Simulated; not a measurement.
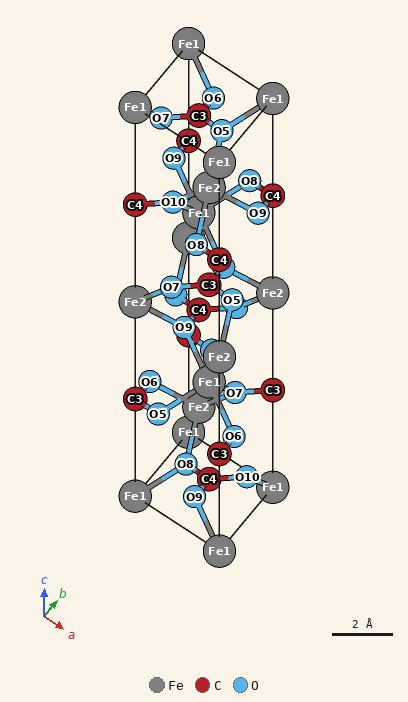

Figure 1. The starting structure (ball-and-stick view of the cell 3 times as large as that of the calculation, set on its symmetry axes, seen at an oblique angle; atoms are numbered from 1 in the order of the input).

Run report: FeCO3, geometry relaxation (part 1 of 2)

- system: FeCO3 (10 atoms in the cell)
- method: DFT PBE, scalar-relativistic, plane waves, PAW, spin-polarised

The structure derives from an entry of the Crystallography Open Database. Figures and captions count atoms from 1; the log counts them from 0 in places.

**Input**
```yaml
crystal:
  lattice:
    - [2.3436208344, 1.3530901196, 5.0531434459]
    - [-2.3436208344, 1.3530901196, 5.0531434459]
    - [0.0, -2.7061802392, 5.0531434459]
  atoms:
    - { symbol: Fe, position: [0.0, 0.0, 0.0], spin: 3.76 }
    - { symbol: Fe, position: [0.5, 0.5, 0.5], spin: 3.76 }
    - { symbol: C, position: [0.25, 0.25, 0.25] }
    - { symbol: C, position: [0.75, 0.75, 0.75] }
    - { symbol: O, position: [0.5236907263, 0.9763092737, 0.25] }
    - { symbol: O, position: [0.25, 0.5236907263, 0.9763092737] }
    - { symbol: O, position: [0.9763092737, 0.25, 0.5236907263] }
    - { symbol: O, position: [0.4763092737, 0.0236907263, 0.75] }
    - { symbol: O, position: [0.75, 0.4763092737, 0.0236907263] }
    - { symbol: O, position: [0.0236907263, 0.75, 0.4763092737] }
basis:
  ecutwfc: 420
kpoints:
  mp_grid: { grid: [9, 9, 9] }
hamiltonian:
  xc: pbe
scf:
  occupations: { method: gaussian, width: 0.1 }
output:
  forces: true
  stress: true
  eigenvalues: true
  populations: true
magnetization:
  spin_polarized: true
relax:
  adjacent_minimum: "off"
  f_tol: 0.01
  max_steps: 30
  cell: { stress_tol: 0.1, fix: [volume] }
```

Run on 4 threads of an Arm (aarch64) CPU, shared host.

Command:
```bash
dft run input.yaml --threads 4 --pin off --max-ram 10240MiB --backend cpu --events-out ev --progress --plain --runs-dir out
```

**What the program printed**
```
Engine: dft, aarch64-unknown-linux-gnu
Pseudopotentials: kind: paw
Pseudopotential: Fe, paw, valence charge 16, recommended cutoff 420 eV (normal), Fe.paw
Pseudopotential: C, paw, valence charge 4, recommended cutoff 420 eV (normal), C.paw
Pseudopotential: O, paw, valence charge 6, recommended cutoff 420 eV (normal), O.paw
Functional definition: PBE
  parameter kappa = 0.804
  parameter beta = 0.06672455060314922
  exchange = pbe_x(kappa = kappa, mu = beta*pi^2/3)
  correlation = pbe_c(beta = beta)
Crystal: 10 atoms, lattice volume = 96.145 Å³
Basis set: ecut = 420 eV, 1901 PW (Γ), exchange–correlation on 80×80×80 points (8 copies of the dense FFT grid, shifted against one another)
Bands: 52, of which v1, the nominal top of the filled ones, is band 38 counted from 1 (37 counted from 0)
Symmetry: 12 space group operations
Space group: R-3c (ITA 167), of the structure as read, at distance tolerance 4.6e-5 Å
Magnetic group: BNS 167.103 (UNI 1333), of the structure as read, at distance tolerance 4.6e-5 Å
k-points: 85 of 729
Non-local potential: Fe, projectors of the file, l = 0: 3, l = 1: 2, l = 2: 3, l = 3: 1
Non-local potential: C, projectors of the file, l = 0: 2, l = 1: 2, l = 2: 1
Non-local potential: O, projectors of the file, l = 0: 2, l = 1: 2, l = 2: 1
PAW form: soft (Blöchl's): semilocal exchange-correlation on the pseudo side does not see the compensation charge
PAW one-centre angular grid: Fe, 590 points (default); XC on 64 Gauss nodes
PAW one-centre angular grid: C, 110 points (default); XC on 64 Gauss nodes
PAW one-centre angular grid: O, 110 points (default); XC on 64 Gauss nodes
Initial density: superposition of atomic densities (chi_scale 0.1, normalization cell, long waves kept (reshape's long-wave potential 0.02 eV rms))
Starting moments: Σ|m| = 7.52 μB on 2 of 10 sites
Initial wavefunctions: pseudopotential atomic-orbital guess
Functional: x = pbe(κ = 0.804, μ = 0.2195149727645171), c = pbe(β = 0.06672455060314922)
SCF iter   1: F=—  HF=-12869.161765 eV  |F-HF|=—  |Δ(HF+E_count)|=         —  Δρ=1.03e-1 (↑1.03e-1 ↓9.02e-2)  dr2=3.28e1  dr2_m=4.29e-1  M=7.776 μB ∫|m|=7.776 μB  β_m=0.30  ethr=3.10e-3  ⟨swp⟩=6.9  Hψ=34538  notcnv=0  defer=71
Mixer restart at iter 1: flushing history
preconditioner: auto → Kerker (q_TF=auto, 2.623 Å⁻¹)  [metal: Δε(μ)=0.001 eV  Ē_g=14.331 eV  σ=0.100 eV  W_gap=0.01  n_scr=28 (ndim 8)  ℏωp=29.3 eV  f_vac=0.000  D(μ)=14.88/eV (n_scr^D=242)]
spin=Collinear: Kerker preconditioning applied to the charge; magnetization (m = ρ↑ − ρ↓) channel mixes plain (no charge-response kernel on spin).
SCF iter   2: F=—  HF=-12865.993000 eV  |F-HF|=—  |Δ(HF+E_count)|=    3.17e0  Δρ=5.61e-2 (↑5.61e-2 ↓3.96e-2)  dr2=9.47e0  dr2_m=2.41e-1  M=8.000 μB ∫|m|=8.001 μB  β_m=0.41  ethr=3.10e-3  ⟨swp⟩=3.0  Hψ=18822  notcnv=0  defer=1202
SCF iter   3: F=—  HF=-12864.568102 eV  |F-HF|=—  |Δ(HF+E_count)|=    1.42e0  Δρ=2.15e-2 (↑2.10e-2 ↓2.15e-2)  dr2=1.94e0  dr2_m=4.15e-2  M=8.000 μB ∫|m|=8.007 μB  β_m=0.56  ethr=3.10e-3  ⟨swp⟩=2.9  Hψ=15804  notcnv=0  defer=1108
SCF iter   4: F=—  HF=-12864.124978 eV  |F-HF|=—  |Δ(HF+E_count)|=   4.43e-1  Δρ=1.22e-2 (↑8.93e-3 ↓1.22e-2)  dr2=2.66e-1  dr2_m=1.33e-2  M=8.000 μB ∫|m|=8.016 μB  β_m=0.73  ethr=2.55e-3  ⟨swp⟩=2.5  Hψ=12766  notcnv=0  defer=979
SCF iter   5: F=—  HF=-12864.215102 eV  |F-HF|=—  |Δ(HF+E_count)|=         —  Δρ=6.70e-3 (↑4.17e-3 ↓6.70e-3)  dr2=7.02e-2  dr2_m=4.52e-3  M=8.000 μB ∫|m|=8.018 μB  β_m=0.73  ethr=3.50e-4  ⟨swp⟩=2.5  Hψ=16098  notcnv=0  defer=973
Mixer restart at iter 5: flushing history
SCF iter   6: F=—  HF=-12864.233022 eV  |F-HF|=—  |Δ(HF+E_count)|=   1.79e-2  Δρ=2.86e-3 (↑2.86e-3 ↓1.63e-3)  dr2=9.79e-3  dr2_m=1.60e-3  M=8.000 μB ∫|m|=8.016 μB  β_m=0.75  ethr=9.24e-5  ⟨swp⟩=2.0  Hψ=16498  notcnv=0  defer=973
SCF iter   7: F=—  HF=-12864.235411 eV  |F-HF|=—  |Δ(HF+E_count)|=   2.39e-3  Δρ=1.38e-3 (↑1.33e-3 ↓1.38e-3)  dr2=5.23e-3  dr2_m=8.12e-5  M=8.000 μB ∫|m|=8.015 μB  β_m=0.73  ethr=1.29e-5  ⟨swp⟩=2.0  Hψ=17196  notcnv=0  defer=973
SCF iter   8: F=—  HF=-12864.236899 eV  |F-HF|=—  |Δ(HF+E_count)|=   1.49e-3  Δρ=5.52e-4 (↑4.68e-4 ↓5.52e-4)  dr2=1.33e-3  dr2_m=7.64e-6  M=8.000 μB ∫|m|=8.014 μB  β_m=0.87  ethr=6.88e-6  ⟨swp⟩=2.0  Hψ=15651  notcnv=0  defer=973
SCF iter   9: F=—  HF=-12864.237352 eV  |F-HF|=—  |Δ(HF+E_count)|=   4.53e-4  Δρ=2.10e-4 (↑1.84e-4 ↓2.10e-4)  dr2=1.08e-4  dr2_m=2.59e-6  M=8.000 μB ∫|m|=8.014 μB  β_m=0.93  ethr=1.74e-6  ⟨swp⟩=2.0  Hψ=12626  notcnv=0  defer=973
SCF iter  10: F=—  HF=-12864.237421 eV  |F-HF|=—  |Δ(HF+E_count)|=   6.95e-5  Δρ=6.74e-5 (↑5.49e-5 ↓6.74e-5)  dr2=9.32e-6  dr2_m=1.92e-7  M=8.000 μB ∫|m|=8.014 μB  β_m=0.97  ethr=1.42e-7  ⟨swp⟩=2.0  Hψ=12972  notcnv=0  defer=973
SCF iter  11: F=—  HF=-12864.237419 eV  |F-HF|=—  |Δ(HF+E_count)|=   2.68e-6  Δρ=1.62e-5 (↑1.22e-5 ↓1.62e-5)  dr2=3.77e-7  dr2_m=2.72e-8  M=8.000 μB ∫|m|=8.014 μB  β_m=0.98  ethr=1.23e-8  ⟨swp⟩=2.0  Hψ=14002  notcnv=0  defer=973
SCF iter  12: F=—  HF=-12864.237419 eV  |F-HF|=—  |Δ(HF+E_count)|=   4.10e-7  Δρ=4.53e-6 (↑3.69e-6 ↓4.53e-6)  dr2=3.55e-8  dr2_m=1.34e-9  M=8.000 μB ∫|m|=8.014 μB  β_m=0.99  ethr=4.96e-10  ⟨swp⟩=2.0  Hψ=15190  notcnv=0  defer=973
SCF iter  13: F=-12864.237419 eV  HF=-12864.237419 eV  |F-HF|=6.38e-10  |Δ(HF+E_count)|=   3.73e-8  Δρ=1.25e-6 (↑1.17e-6 ↓1.25e-6)  dr2=4.52e-9  dr2_m=1.01e-10  M=8.000 μB ∫|m|=8.014 μB  ethr=4.67e-11  ⟨swp⟩=13.1  Hψ=42764  notcnv=0
SCF 1 converged in 13 iterations: F = -12864.237419 eV  dr2 = 4.52e-9
  greatest PAW one-centre occupation: 1.005 electrons in one spin orbital (limit 2), on the Fe atom at site 0 (counted from 0), in its partial waves of l = 1
relax step   1: F+E_penalty+E_count = -12864.23741904 eV  Δ(F+E_penalty+E_count) = +0.000e0 eV  max|allowed force component| = 6.967e-1 eV/Å  Δτ_max = 0.0000 Å  P = +6.121 GPa  Ω = 96.145 Å³  fix = [volume]  reactions: volume +6.121 GPa  (13 SCF iters, dr2 threshold 1.00e-7 eV, accepted)
Basis set: ecut = 420 eV, 1895 PW (Γ), exchange–correlation on 80×80×80 points (8 copies of the dense FFT grid, shifted against one another)
Initial density: handed on by an earlier stage of this run
Starting moments: Σ|m| = 7.52 μB on 2 of 10 sites; this step starts from the density that it was given
Initial wavefunctions: those handed on with the density
iter 1 solved again at ethr=4.49e-6 eV; its pass at ethr=3.10e-3 eV (dr2=3.41e-3 eV) is discarded
SCF iter   1: F=—  HF=-12864.260478 eV  |F-HF|=—  |Δ(HF+E_count)|=         —  Δρ=1.37e-3 (↑1.23e-3 ↓1.37e-3)  dr2=3.07e-3  dr2_m=1.21e-4  M=8.000 μB ∫|m|=8.015 μB  β_m=0.65  ethr=4.49e-6  ⟨swp⟩=2.0  Hψ=45125  notcnv=0
preconditioner: auto → Kerker (q_TF=auto, 2.426 Å⁻¹)  [metal: Δε(μ)=0.001 eV  Ē_g=14.579 eV  σ=0.100 eV  W_gap=0.01  n_scr=20 (ndim 8)  ℏωp=29.3 eV  f_vac=0.018  D(μ)=10.57/eV (n_scr^D=144)]
spin=Collinear: Kerker preconditioning applied to the charge; magnetization (m = ρ↑ − ρ↓) channel mixes plain (no charge-response kernel on spin).
SCF iter   2: F=—  HF=-12864.259995 eV  |F-HF|=—  |Δ(HF+E_count)|=   4.83e-4  Δρ=4.57e-4 (↑4.57e-4 ↓4.52e-4)  dr2=3.47e-4  dr2_m=1.65e-5  M=8.000 μB ∫|m|=8.015 μB  β_m=0.53  ethr=4.04e-6  ⟨swp⟩=2.0  Hψ=13127  notcnv=0
SCF iter   3: F=—  HF=-12864.259978 eV  |F-HF|=—  |Δ(HF+E_count)|=   1.73e-5  Δρ=1.86e-4 (↑1.86e-4 ↓1.70e-4)  dr2=4.76e-5  dr2_m=2.91e-6  M=8.000 μB ∫|m|=8.015 μB  β_m=0.63  ethr=4.57e-7  ⟨swp⟩=2.5  Hψ=13725  notcnv=0
SCF iter   4: F=—  HF=-12864.259992 eV  |F-HF|=—  |Δ(HF+E_count)|=   1.44e-5  Δρ=6.71e-5 (↑4.37e-5 ↓6.71e-5)  dr2=8.17e-6  dr2_m=5.95e-7  M=8.000 μB ∫|m|=8.015 μB  β_m=0.81  ethr=6.26e-8  ⟨swp⟩=2.5  Hψ=15060  notcnv=0
SCF iter   5: F=—  HF=-12864.259998 eV  |F-HF|=—  |Δ(HF+E_count)|=   5.49e-6  Δρ=4.19e-5 (↑4.19e-5 ↓1.95e-5)  dr2=1.70e-6  dr2_m=2.14e-7  M=8.000 μB ∫|m|=8.015 μB  β_m=0.72  ethr=1.08e-8  ⟨swp⟩=2.0  Hψ=15067  notcnv=0
SCF iter   6: F=-12864.259997 eV  HF=-12864.259997 eV  |F-HF|=4.74e-8  |Δ(HF+E_count)|=   7.79e-7  Δρ=1.05e-5 (↑9.50e-6 ↓1.05e-5)  dr2=2.22e-7  dr2_m=1.00e-8  M=8.000 μB ∫|m|=8.015 μB  ethr=1.32e-9  ⟨swp⟩=6.1  Hψ=39622  notcnv=0
SCF 2 converged in 6 iterations: F = -12864.259997 eV  dr2 = 2.22e-7
  greatest PAW one-centre occupation: 1.005 electrons in one spin orbital (limit 2), on the Fe atom at site 1 (counted from 0), in its partial waves of l = 1
relax step   2: F+E_penalty+E_count = -12864.25999715 eV  Δ(F+E_penalty+E_count) = -2.258e-2 eV  max|allowed force component| = 2.151e-1 eV/Å  Δτ_max = 0.0018 Å  P = +4.149 GPa  Ω = 96.145 Å³  energy of the carried Pulay correction = -8.512e-17 eV  fix = [volume]  reactions: volume +4.149 GPa  (6 SCF iters, dr2 threshold 1.00e-6 eV, accepted)
iter 1 solved again at ethr=8.10e-7 eV; its pass at ethr=3.10e-3 eV (dr2=6.16e-4 eV) is discarded
SCF iter   1: F=—  HF=-12864.262267 eV  |F-HF|=—  |Δ(HF+E_count)|=         —  Δρ=6.01e-4 (↑6.01e-4 ↓5.46e-4)  dr2=6.60e-4  dr2_m=6.54e-6  M=8.000 μB ∫|m|=8.015 μB  β_m=0.65  ethr=8.10e-7  ⟨swp⟩=2.0  Hψ=29158  notcnv=0
preconditioner: auto → Kerker (q_TF=auto, 2.426 Å⁻¹)  [metal: Δε(μ)=0.003 eV  Ē_g=14.571 eV  σ=0.100 eV  W_gap=0.02  n_scr=20 (ndim 8)  ℏωp=29.3 eV  f_vac=0.018  D(μ)=10.57/eV (n_scr^D=144)]
spin=Collinear: Kerker preconditioning applied to the charge; magnetization (m = ρ↑ − ρ↓) channel mixes plain (no charge-response kernel on spin).
SCF iter   2: F=—  HF=-12864.262116 eV  |F-HF|=—  |Δ(HF+E_count)|=   1.50e-4  Δρ=1.90e-4 (↑1.90e-4 ↓1.68e-4)  dr2=7.54e-5  dr2_m=1.13e-6  M=8.000 μB ∫|m|=8.015 μB  β_m=0.55  ethr=8.10e-7  ⟨swp⟩=2.0  Hψ=12880  notcnv=0
SCF iter   3: F=—  HF=-12864.262102 eV  |F-HF|=—  |Δ(HF+E_count)|=   1.47e-5  Δρ=5.84e-5 (↑5.84e-5 ↓5.79e-5)  dr2=6.57e-6  dr2_m=2.88e-7  M=8.000 μB ∫|m|=8.015 μB  β_m=0.60  ethr=9.93e-8  ⟨swp⟩=2.6  Hψ=13647  notcnv=0
SCF iter   4: F=-12864.262102 eV  HF=-12864.262101 eV  |F-HF|=2.84e-7  |Δ(HF+E_count)|=   4.48e-7  Δρ=2.20e-5 (↑1.87e-5 ↓2.20e-5)  dr2=6.75e-7  dr2_m=3.85e-8  M=8.000 μB ∫|m|=8.015 μB  ethr=1.32e-9  ⟨swp⟩=7.1  Hψ=41759  notcnv=0
SCF 3 converged in 4 iterations: F = -12864.262102 eV  dr2 = 6.75e-7
relax step   3: F+E_penalty+E_count = -12864.26210165 eV  Δ(F+E_penalty+E_count) = -2.105e-3 eV  max|allowed force component| = 1.951e-2 eV/Å  Δτ_max = 0.0029 Å  P = +3.476 GPa  Ω = 96.145 Å³  energy of the carried Pulay correction = +3.405e-16 eV  fix = [volume]  reactions: volume +3.476 GPa  (4 SCF iters, dr2 threshold 1.00e-6 eV, accepted)
iter 1 solved again at ethr=2.47e-8 eV; its pass at ethr=3.10e-3 eV (dr2=1.88e-5 eV) is discarded
SCF iter   1: F=—  HF=-12864.262146 eV  |F-HF|=—  |Δ(HF+E_count)|=         —  Δρ=1.20e-4 (↑1.17e-4 ↓1.20e-4)  dr2=1.93e-5  dr2_m=1.46e-6  M=8.000 μB ∫|m|=8.015 μB  β_m=0.65  ethr=2.47e-8  ⟨swp⟩=3.0  Hψ=37794  notcnv=0
preconditioner: auto → Kerker (q_TF=auto, 2.426 Å⁻¹)  [metal: Δε(μ)=0.002 eV  Ē_g=14.574 eV  σ=0.100 eV  W_gap=0.01  n_scr=20 (ndim 8)  ℏωp=29.3 eV  f_vac=0.018  D(μ)=10.60/eV (n_scr^D=144)]
spin=Collinear: Kerker preconditioning applied to the charge; magnetization (m = ρ↑ − ρ↓) channel mixes plain (no charge-response kernel on spin).
SCF iter   2: F=—  HF=-12864.262145 eV  |F-HF|=—  |Δ(HF+E_count)|=   5.45e-7  Δρ=4.79e-5 (↑4.38e-5 ↓4.79e-5)  dr2=3.47e-6  dr2_m=2.94e-7  M=8.000 μB ∫|m|=8.015 μB  β_m=0.65  ethr=2.47e-8  ⟨swp⟩=2.5  Hψ=13030  notcnv=0
SCF iter   3: F=—  HF=-12864.262146 eV  |F-HF|=—  |Δ(HF+E_count)|=   7.59e-7  Δρ=1.43e-5 (↑1.21e-5 ↓1.43e-5)  dr2=4.02e-7  dr2_m=2.79e-8  M=8.000 μB ∫|m|=8.015 μB  β_m=0.66  ethr=4.57e-9  ⟨swp⟩=2.0  Hψ=12941  notcnv=0
SCF iter   4: F=—  HF=-12864.262146 eV  |F-HF|=—  |Δ(HF+E_count)|=   1.12e-7  Δρ=7.55e-6 (↑5.44e-6 ↓7.55e-6)  dr2=9.44e-8  dr2_m=6.32e-9  M=8.000 μB ∫|m|=8.015 μB  β_m=0.83  ethr=5.30e-10  ⟨swp⟩=2.9  Hψ=15551  notcnv=0
SCF iter   5: F=—  HF=-12864.262146 eV  |F-HF|=—  |Δ(HF+E_count)|=   9.35e-8  Δρ=3.91e-6 (↑2.58e-6 ↓3.91e-6)  dr2=3.01e-8  dr2_m=1.01e-9  M=8.000 μB ∫|m|=8.015 μB  β_m=0.77  ethr=1.24e-10  ⟨swp⟩=2.0  Hψ=13003  notcnv=0
SCF iter   6: F=-12864.262146 eV  HF=-12864.262146 eV  |F-HF|=1.16e-9  |Δ(HF+E_count)|=  3.75e-10  Δρ=1.35e-6 (↑8.98e-7 ↓1.35e-6)  dr2=2.81e-9  dr2_m=4.85e-10  M=8.000 μB ∫|m|=8.015 μB  ethr=3.13e-11  ⟨swp⟩=5.6  Hψ=28320  notcnv=0
SCF 4 converged in 6 iterations: F = -12864.262146 eV  dr2 = 2.81e-9
relax step   4: F+E_penalty+E_count = -12864.26214644 eV  Δ(F+E_penalty+E_count) = -4.478e-5 eV  max|allowed force component| = 5.911e-4 eV/Å  Δτ_max = 0.0007 Å  P = +3.435 GPa  Ω = 96.145 Å³  energy of the carried Pulay correction = +1.702e-16 eV  fix = [volume]  reactions: volume +3.435 GPa  (6 SCF iters, dr2 threshold 2.38e-8 eV, accepted)
Initial wavefunctions: pseudopotential atomic-orbital guess (no wavefunctions were taken with the density)
iter 1 solved again at ethr=5.04e-8 eV; its pass at ethr=3.10e-3 eV (dr2=3.83e-5 eV) is discarded
SCF iter   1: F=—  HF=-12864.261780 eV  |F-HF|=—  |Δ(HF+E_count)|=         —  Δρ=4.21e-5 (↑4.21e-5 ↓4.01e-5)  dr2=6.75e-7  dr2_m=5.32e-8  M=8.000 μB ∫|m|=8.015 μB  β_m=0.65  ethr=5.04e-8  ⟨swp⟩=3.6  Hψ=59780  notcnv=0
preconditioner: auto → Kerker (q_TF=auto, 2.426 Å⁻¹)  [metal: Δε(μ)=0.001 eV  Ē_g=14.575 eV  σ=0.100 eV  W_gap=0.01  n_scr=20 (ndim 8)  ℏωp=29.3 eV  f_vac=0.018  D(μ)=10.61/eV (n_scr^D=144)]
spin=Collinear: Kerker preconditioning applied to the charge; magnetization (m = ρ↑ − ρ↓) channel mixes plain (no charge-response kernel on spin).
SCF iter   2: F=—  HF=-12864.261793 eV  |F-HF|=—  |Δ(HF+E_count)|=   1.33e-5  Δρ=1.62e-5 (↑1.62e-5 ↓1.54e-5)  dr2=1.04e-7  dr2_m=7.13e-9  M=8.000 μB ∫|m|=8.015 μB  β_m=0.65  ethr=8.88e-10  ⟨swp⟩=2.1  Hψ=12206  notcnv=0
SCF iter   3: F=—  HF=-12864.261796 eV  |F-HF|=—  |Δ(HF+E_count)|=   2.35e-6  Δρ=1.79e-6 (↑9.66e-7 ↓1.79e-6)  dr2=1.97e-9  dr2_m=5.12e-10  M=8.000 μB ∫|m|=8.015 μB  β_m=0.78  ethr=1.37e-10  ⟨swp⟩=2.0  Hψ=13852  notcnv=0
SCF iter   4: F=—  HF=-12864.261796 eV  |F-HF|=—  |Δ(HF+E_count)|=   2.62e-8  Δρ=6.47e-7 (↑4.33e-7 ↓6.47e-7)  dr2=2.94e-10  dr2_m=1.11e-10  M=8.000 μB ∫|m|=8.015 μB  β_m=0.87  ethr=2.59e-12  ⟨swp⟩=2.0  Hψ=15164  notcnv=0
SCF iter   5: F=-12864.261796 eV  HF=-12864.261796 eV  |F-HF|=3.24e-10  |Δ(HF+E_count)|=  7.13e-10  Δρ=4.67e-7 (↑1.80e-7 ↓4.67e-7)  dr2=3.81e-10  dr2_m=2.40e-11  M=8.000 μB ∫|m|=8.015 μB  ethr=1.00e-12  ⟨swp⟩=4.9  Hψ=33035  notcnv=0
SCF 5 converged in 5 iterations: F = -12864.261796 eV  dr2 = 3.81e-10
relax step   5: F+E_penalty+E_count = -12864.26179579 eV  Δ(F+E_penalty+E_count) = +3.506e-4 eV  max|allowed force component| = 2.219e-4 eV/Å  Δτ_max = 0.0000 Å  P = +3.424 GPa  Ω = 96.145 Å³  fix = [volume]  reactions: volume +3.424 GPa  stress off target by 1.48e-2 GPa on what of the cell is left free  SCF on the basis re-selected at this cell (its energy is not comparable with the rows above)  (5 SCF iters)
```

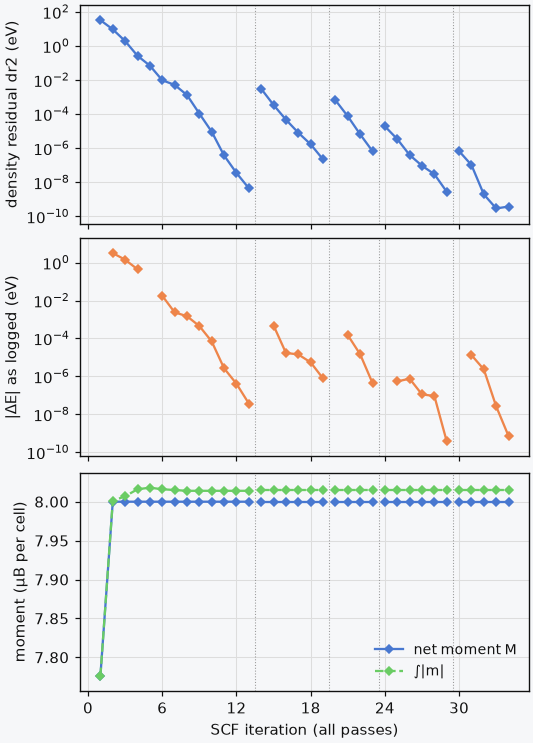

Figure 2. Convergence of the self-consistent field: density residual dr2, size of the energy change and magnetic moment against the SCF iteration. The dotted lines part the SCF passes of the relaxation: geometry steps, rejected trials and re-solves on a re-selected basis. The 5 passes take 4 to 13 iterations each, 34 in all. The net moment goes from 7.8 to 8.0 μB per cell.

Cost: the PBE fixed-volume relaxation behind this (10 atoms in its input) took 70 s on 4 threads (processor not recorded). The program was a development build.
